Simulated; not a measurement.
# From HSE06 to G0W0: HfSiO4 (Hafnon)

Aim: the quasiparticle gap of HfSiO4 (Hafnon), starting from HSE06.

Main program and level: unnamed code; HSE06, then G0W0 on it, plane waves, PAW.

### Step 1. Set-up

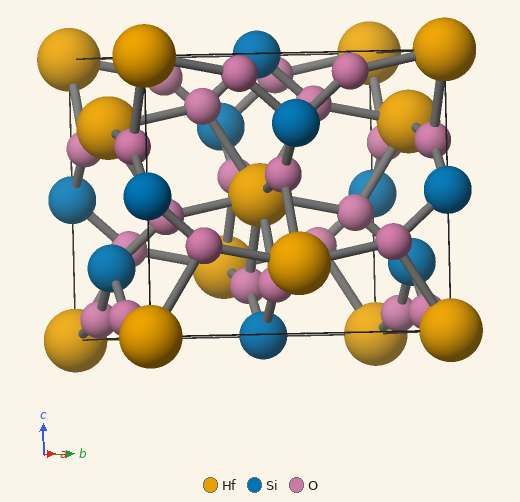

The cell as given, slightly off an axis (hafnium orange, silicon blue, oxygen pink). This picture shows the conventional cell, with its axes. Some periodic images of atoms are drawn too.

The cell and positions come from the Crystallography Open Database and are kept as given unless a step says otherwise. Spin-orbit coupling is left out unless a step names it.

The logs state that the PAW files were generated under PBE.

### Step 2. HSE06 levels on the mesh and at listed points

HSE06 mixes in a quarter of exact exchange at short range.

This step: DFT, HSE06, plane waves, PAW; PAW set soft_1.

Contents of input.yaml:

```yaml
crystal:
  lattice:
    - [-3.28625, 3.28625, 2.9816]
    - [3.28625, -3.28625, 2.9816]
    - [3.28625, 3.28625, -2.9816]
  atoms:
    - { symbol: Hf, position: [0.75, 0.25, 0.5] }
    - { symbol: Hf, position: [0.0, 0.0, 0.0] }
    - { symbol: Si, position: [0.25, 0.75, 0.5] }
    - { symbol: Si, position: [0.5, 0.5, 0.0] }
    - { symbol: O, position: [0.1353, 0.3198, 0.8155] }
    - { symbol: O, position: [0.0698, 0.7543, 0.6845] }
    - { symbol: O, position: [0.5043, 0.3198, 0.1845] }
    - { symbol: O, position: [0.0698, 0.3853, 0.3155] }
    - { symbol: O, position: [0.6147, 0.9302, 0.6845] }
    - { symbol: O, position: [0.6802, 0.8647, 0.1845] }
    - { symbol: O, position: [0.2457, 0.9302, 0.3155] }
    - { symbol: O, position: [0.6802, 0.4957, 0.8155] }
kpoints:
  mp_grid: { grid: [4, 4, 4] }
  band_path:
    path:
      - [0.0, 0.0, 0.0]
      - [0.0, 0.0, 0.5]
      - [-0.5, 0.5, 0.5]
      - [0.4557963, 0.4557963, -0.4557963]
      - [-0.4557963, 0.5442037, 0.4557963]
      - [0.25, 0.25, 0.25]
      - [0.0, 0.5, 0.0]
      - [0.04557963, 0.04557963, -0.04557963]
      - [0.2, 0.3, 0.2]
      - [0.1666666667, 0.1666666667, 0.1666666667]
    npoints: 1
hamiltonian:
  xc: hse06
  pseudopotentials: { kind: paw, paw: { folder: soft_1 } }
scf:
  occupations: { method: fixed }
  n_extra_bands: 8
output:
  eigenvalues: true
```

Run with:

```
> dft run input.yaml --threads 4 --pin off --max-ram 138240MiB --backend cuda --events-out ev --progress --plain --runs-dir out --devices 1 --max-vram 26GiB
```

Numbers of over 12 decimals in the logs are rounded to 6 here.

Output:

```text
scf.n_extra_bands = 8 over 54 filled bands (N_el = 108.0): the run solves 62 bands
GPUs: using 1 of 1 available (devices: 1).
Engine: dft, x86_64-unknown-linux-gnu
Pseudopotentials: kind: paw
Pseudopotential: Hf, paw, valence charge 26, recommended cutoff 420 eV (normal), soft_1/Hf.paw
Pseudopotential: Si, paw, valence charge 4, recommended cutoff 420 eV (normal), soft_1/Si.paw
Pseudopotential: O, paw, valence charge 6, recommended cutoff 420 eV (normal), soft_1/O.paw
Functional definition: HSE06
  parameter a = 0.25
  parameter omega = 0.11/bohr
  exchange = pbe_x - a*pbe_x_sr(omega) + a*exact_x_sr(omega)
  correlation = pbe_c
davidson cushion auto → on  (no smearing: the cushion is to keep the highest requested band from converging to the state above it; pin scf.eigensolver.cushion to override)
device memory: the entry about to start is reckoned to put 4.1 GiB on a device that reports 62.8 GiB free (of which the cap on the GPU budget leaves the run 26.0 GiB)
GPU FFT provider: cuFFT
GPU libraries: cuBLAS 13.8.2, cuFFT 12.4.0, cuSOLVER 12.3.4
Crystal: 12 atoms, lattice volume = 128.798 Å³
Basis set: ecut = 420 eV, 2513 PW (Γ)
Bands: 62, of which v1, the nominal top of the filled ones, is band 54 counted from 1 (53 counted from 0)
Symmetry: 16 space group operations
Space group: I41/amd (ITA 141), of the structure as read, at distance tolerance 5.1e-5 Å
k-points: 13 of 64
Non-local potential: Hf, projectors of the file, l = 0: 3, l = 1: 2, l = 2: 2, l = 3: 3
Non-local potential: Si, projectors of the file, l = 0: 2, l = 1: 2, l = 2: 1
Non-local potential: O, projectors of the file, l = 0: 2, l = 1: 2, l = 2: 1
PAW form: soft (Blöchl's): semilocal exchange-correlation on the pseudo side does not see the compensation charge
PAW frozen core: Hf, regenerated for the run's functional, and the local potential with it (the file was generated under x = pbe(κ = 0.804, μ = 0.219515), c = pbe(β = 0.066725))
PAW frozen core: Si, regenerated for the run's functional, and the local potential with it (the file was generated under x = pbe(κ = 0.804, μ = 0.219515), c = pbe(β = 0.066725))
PAW frozen core: O, regenerated for the run's functional, and the local potential with it (the file was generated under x = pbe(κ = 0.804, μ = 0.219515), c = pbe(β = 0.066725))
PAW one-centre angular grid: Hf, 590 points (default); XC on 64 Gauss nodes
PAW one-centre angular grid: Si, 110 points (default); XC on 64 Gauss nodes
PAW one-centre angular grid: O, 110 points (default); XC on 96 Gauss nodes
Initial density: superposition of atomic densities (chi_scale 0.1, normalization cell, long waves kept (reshape's long-wave potential 0.03 eV rms))
Initial wavefunctions: pseudopotential atomic-orbital guess
GPU buffer pool allocated for 64000 grid points (all kernels)
GPU transforms: local potential and band sums: pruned to the plane-wave sphere, on 40×40×40
Functional: x = pbe(κ = 0.804, μ = 0.219515), c = pbe(β = 0.066725), warm-up for x = pbe(κ = 0.804, μ = 0.219515) + 0.25 (exact − pbe) at short range (hse, ω = 0.207870 Å⁻¹), c = pbe(β = 0.066725); HSE06 as pw.x's `hse` composes it (authors' and Libxc's form: `xc: wpbeh`)
SCF iter   1: F=—  HF=-37280.813507 eV  |F-HF|=—  |Δ(HF+E_count)|=         —  Δρ=1.11e-1  dr2=2.34e1  ethr=1.00e-1  ⟨swp⟩=4.0  Hψ=2596  notcnv=0
preconditioner: auto → none  [insulator: Δε(μ)=3.436 eV  Ē_g=14.901 eV  n_scr=42 (ndim 8)  ℏωp=31.4 eV  f_vac=0.000]
SCF iter   2: F=—  HF=-37274.449912 eV  |F-HF|=—  |Δ(HF+E_count)|=    6.36e0  Δρ=4.28e-2  dr2=3.76e0  ethr=2.17e-2  ⟨swp⟩=4.3  Hψ=2348  notcnv=0
iter 3 solved again at ethr=2.80e-4 eV; its pass at ethr=3.48e-3 eV (dr2=3.03e-1 eV) is discarded
SCF iter   3: F=—  HF=-37273.311943 eV  |F-HF|=—  |Δ(HF+E_count)|=    1.14e0  Δρ=2.46e-2  dr2=3.09e-1  ethr=2.80e-4  ⟨swp⟩=2.8  Hψ=4152  notcnv=0
SCF iter   4: F=—  HF=-37273.354561 eV  |F-HF|=—  |Δ(HF+E_count)|=   4.26e-2  Δρ=8.69e-3  dr2=6.02e-2  ethr=2.80e-4  ⟨swp⟩=3.0  Hψ=2009  notcnv=0
SCF iter   5: F=—  HF=-37273.380586 eV  |F-HF|=—  |Δ(HF+E_count)|=   2.60e-2  Δρ=3.99e-3  dr2=8.11e-3  ethr=5.58e-5  ⟨swp⟩=3.0  Hψ=2246  notcnv=0
SCF iter   6: F=-37273.382323 eV  HF=-37273.382393 eV  |F-HF|=7.08e-5  |Δ(HF+E_count)|=   1.81e-3  Δρ=6.32e-4  dr2=3.84e-4  ethr=7.51e-6  ⟨swp⟩=3.0  Hψ=2116  notcnv=0
SCF 1 stopped early in 6 iterations: F = -37273.382323 eV  dr2 = 3.84e-4
  greatest PAW one-centre occupation: 0.999 electrons in one spin orbital (limit 2), on the Hf atom at site 1 (counted from 0), in its partial waves of l = 0
device memory: the entry about to start is reckoned to put 4.7 GiB (of the 4.7 GiB reckoned in all, the device holds 0.1 GiB already) on a device that reports 62.7 GiB free (of which the cap on the GPU budget leaves the run 26.0 GiB)
GPU FFT provider: cuFFT
GPU libraries: cuBLAS 13.8.2, cuFFT 12.4.0, cuSOLVER 12.3.4
Initial density: handed on by an earlier stage of this run
Initial wavefunctions: those handed on with the density
GPU buffer pool allocated for 64000 grid points (all kernels)
GPU transforms: local potential and band sums: pruned to the plane-wave sphere, on 40×40×40
Functional: x = pbe(κ = 0.804, μ = 0.219515) + 0.25 (exact − pbe) at short range (hse, ω = 0.207870 Å⁻¹), c = pbe(β = 0.066725); HSE06 as pw.x's `hse` composes it (authors' and Libxc's form: `xc: wpbeh`)
Exchange kernel: α = 0.2500, screened, ω = 0.2079 Å⁻¹, Wigner–Seitz truncation, v(0) = 1046.2295 eV·Å³, q-mesh 4×4×4, nearest image of the exchange supercell L = 22.09 Å, pair-density grid 24×24×24, without the augmentation charges, whose exchange is taken in its separable form by FFT convolution over the k-point mesh (sized by the pseudopotential files, 32×32×32 at the most), smooth part of the exact exchange by density-matrix convolution in up to 3.94 GiB of GPU memory as planned if the GPU has room (build and FFT work areas not counted)
Frozen-core exchange: fock
SCF iter   1: F=—  HF=-37274.579086 eV  |F-HF|=—  |Δ(HF+E_count)|=         —  Δρ=9.84e-3  dr2=1.27e-1  ethr=3.55e-6  ⟨swp⟩=6.9  Hψ=4084  notcnv=0
preconditioner: auto → none  [insulator: Δε(μ)=7.461 eV  Ē_g=20.154 eV  n_scr=42 (ndim 8)  ℏωp=33.4 eV  f_vac=0.046]
SCF iter   2: F=—  HF=-37274.458357 eV  |F-HF|=—  |Δ(HF+E_count)|=   1.21e-1  Δρ=6.26e-3  dr2=3.02e-2  ethr=3.55e-6  ⟨swp⟩=4.1  Hψ=3232  notcnv=0
SCF iter   3: F=—  HF=-37274.451175 eV  |F-HF|=—  |Δ(HF+E_count)|=   7.18e-3  Δρ=2.02e-3  dr2=7.53e-3  ethr=3.55e-6  ⟨swp⟩=4.0  Hψ=2802  notcnv=0
SCF iter   4: F=—  HF=-37274.498481 eV  |F-HF|=—  |Δ(HF+E_count)|=   4.73e-2  Δρ=1.23e-3  dr2=2.27e-3  ethr=2.75e-6  ⟨swp⟩=4.0  Hψ=2860  notcnv=0
SCF iter   5: F=—  HF=-37274.497269 eV  |F-HF|=—  |Δ(HF+E_count)|=   1.21e-3  Δρ=2.98e-4  dr2=1.20e-4  ethr=2.02e-6  ⟨swp⟩=3.1  Hψ=2363  notcnv=0
SCF iter   6: F=-37274.497823 eV  HF=-37274.497833 eV  |F-HF|=9.19e-6  |Δ(HF+E_count)|=   5.64e-4  Δρ=1.59e-4  dr2=2.29e-5  ethr=6.84e-8  ⟨swp⟩=3.9  Hψ=2529  notcnv=0
SCF 2 stopped early in 6 iterations: F = -37274.497823 eV  dr2 = 2.29e-5
  greatest PAW one-centre occupation: 1.002 electrons in one spin orbital (limit 2), on the Hf atom at site 1 (counted from 0), in its partial waves of l = 0
hybrid outer 1: dexx = +5.245e-2 eV, tail = 2.16e-3 eV
GPU FFT provider: cuFFT
GPU libraries: cuBLAS 13.8.2, cuFFT 12.4.0, cuSOLVER 12.3.4
GPU buffer pool allocated for 64000 grid points (all kernels)
GPU transforms: local potential and band sums: pruned to the plane-wave sphere, on 40×40×40
Exchange kernel: α = 0.2500, screened, ω = 0.2079 Å⁻¹, Wigner–Seitz truncation, v(0) = 1046.2295 eV·Å³, q-mesh 4×4×4, nearest image of the exchange supercell L = 22.09 Å, pair-density grid 24×24×24, without the augmentation charges, whose exchange is taken in its separable form by FFT convolution over the k-point mesh (sized by the pseudopotential files, 32×32×32 at the most), smooth part of the exact exchange by density-matrix convolution in up to 3.94 GiB of GPU memory as planned if the GPU has room (build and FFT work areas not counted)
Frozen-core exchange: fock
SCF iter   1: F=—  HF=-37274.496638 eV  |F-HF|=—  |Δ(HF+E_count)|=         —  Δρ=6.35e-5  dr2=5.98e-6  ethr=9.99e-6  ⟨swp⟩=2.0  Hψ=1781  notcnv=0
preconditioner: auto → none  [insulator: Δε(μ)=7.285 eV  Ē_g=19.948 eV  n_scr=42 (ndim 8)  ℏωp=33.4 eV  f_vac=0.054]
SCF iter   2: F=—  HF=-37274.496652 eV  |F-HF|=—  |Δ(HF+E_count)|=   1.39e-5  Δρ=2.68e-5  dr2=1.00e-6  ethr=4.99e-9  ⟨swp⟩=4.2  Hψ=3144  notcnv=0
SCF iter   3: F=—  HF=-37274.496651 eV  |F-HF|=—  |Δ(HF+E_count)|=   5.92e-8  Δρ=1.28e-5  dr2=1.25e-7  ethr=6.67e-10  ⟨swp⟩=3.0  Hψ=2108  notcnv=0
iter 4 solved again at ethr=2.00e-12 eV; its pass at ethr=7.03e-11 eV (dr2=2.16e-9 eV) is discarded
SCF iter   4: F=-37274.496651 eV  HF=-37274.496651 eV  |F-HF|=1.20e-9  |Δ(HF+E_count)|=   4.31e-8  Δρ=1.65e-6  dr2=5.34e-8  ethr=2.00e-12  ⟨swp⟩=3.1  Hψ=4257  notcnv=0
SCF 3 converged in 4 iterations: F = -37274.496651 eV  dr2 = 5.34e-8
hybrid outer 2: dexx = +4.428e-6 eV, tail = 3.18e-7 eV, Δε = 9.99e-3 eV (about 4.06e-4 eV left of the loop's levels)
the search or the solves at the SCF's close seem to have found levels that the self-consistency loop had missed (the run counts 1). By its estimate they hold under 1e-12 electrons; where the run keeps them, the occupations were computed again with them
device memory: the entry about to start is reckoned to put 1.2 GiB on a device that reports 73.6 GiB free (of which the cap on the GPU budget leaves the run 26.0 GiB)
NSCF: frozen V_eff on 10 k-points
hybrid SCF converged: 2 outer / 10 inner (+6 warm-up), last move |dexx| = 4.43e-6 eV, tail = 3.18e-7 eV
Stability not checked: this state was not tested for a lower state beside it, because the functional holds exact exchange (a hybrid, or Hartree-Fock), whose exchange loop this test does not read (fock_operator; see scf.lower_state_search)
Free energy (F): -37274.496651 eV
Frozen-core exchange: fock
Harris-Foulkes:  -37274.496651 eV  (|F-HF|=1.20e-9)
Internal energy: -37274.496651 eV  (E = F + TS)
E sigma→0 (E₀):  -37274.496651 eV
Fermi energy:    8.208108 eV
--- Per-component energies (eV) ---
  E_band       = -535.876688
  E_kinetic    = 2265.809568
  E_local      = -18401.292679  (includes V_loc(G=0)·N_el)
  E_nonlocal   = 552.975025
  E_hartree    = 8545.546228
  E_xc         = -975.157089
  E_vxc        = -1064.693864  (∫ρ·V_xc dr)
  E_exx        = -401.548671  (= α·E_x^exact, valence–valence)
  E_paw        = -17551.396792  (= ΣΔE_a)
  E_vpaw       = -176.677009  (= ΣTr[D̂ρ^β])
  E_aug_tail   = 0.006455  (compensation charges beyond the density's cutoff)
  E_ewald      = -11311.411650
  E_core_change = 1.972953  (= ΣΔE_core)
  E_smearing   = -0.000000  (= −TS)
  E_closure    = -0.000000  (closes the sum)
  Σ components = -37274.496651   (vs F -37274.496651, Δ=0.00e0)
--- Band table (eV; the first three rows and the last of 13) ---
  k-point 0: bands = [... 50 lower, 7.6151, 7.6601, 7.6601, 8.2081, 15.9426, 16.1919, 16.2892, 16.3583, ... 4 higher]
  k-point 1: bands = [... 50 lower, 7.3642, 7.5206, 7.6170, 7.9495, 15.7211, 15.7445, 16.2611, 16.3378, ... 4 higher]
  k-point 2: bands = [... 50 lower, 7.2617, 7.2617, 7.5901, 7.5901, 15.4999, 15.4999, 16.6454, 16.6454, ... 4 higher]
  k-point 12: bands = [... 50 lower, 7.0732, 7.0732, 7.3373, 7.3373, 16.3924, 16.3924, 16.7654, 16.7654, ... 4 higher]
```

Elapsed: 31 s, on 1 × NVIDIA H100 80GB HBM3 (shared by 3 runs) with 4 threads of AMD EPYC 7R13 (Zen 3), shared host; peak memory 1.5 GiB; 84 s of CPU time.

This step gave:

- gap: 7.273 eV
- valence top at: k = (0.046, 0.046, -0.046)
- conduction bottom at: k = (0.200, 0.300, 0.200)
- least direct gap: 7.673 eV
- exact-exchange fraction: 0.25

Over mesh and listed points the gap is 7.273 eV, from k = (0.046, 0.046, -0.046) to k = (0.200, 0.300, 0.200). The least direct gap found is 7.673 eV, at k = (0.167, 0.167, 0.167). On the 4×4×4 mesh alone the same run gives 7.285 eV, so that mesh misses an edge of HSE06: 7.285 − 7.273 = +0.012 eV.

(Part 1 of 2 ends here.)

[Paths, hosts, dates, memory and timing lines, banners, echoed tables and standing remarks are left out of the program output.]

[Logs are printed without paths, hosts, clocks, repeated set-up lines and the standing remarks that a program may print on its own settings, such as how far it seeks lower states.]

[Runs of the session that timed out or met a known fault of the program may be left out.]

[Cells called generated may have been cut or substituted from an entry of the Crystallography Open Database or the Materials Project.]

[Hosts, paths, dates, database ids (printed as entryN), source tags and the programs' standing remarks are cut or masked in the printed files.]

[Where an RPA ε∞ is given, it is that of the G0W0 mesh and is not shown converged in it. Names of k-points follow the symmetry that the program found, which can be lower than the space group named. Band edges on a path are those of the sampled points; other points can move an edge, and change direct to indirect where valleys lie close.]

[Hybrid gaps are those of their k-mesh and are not shown converged in it.]
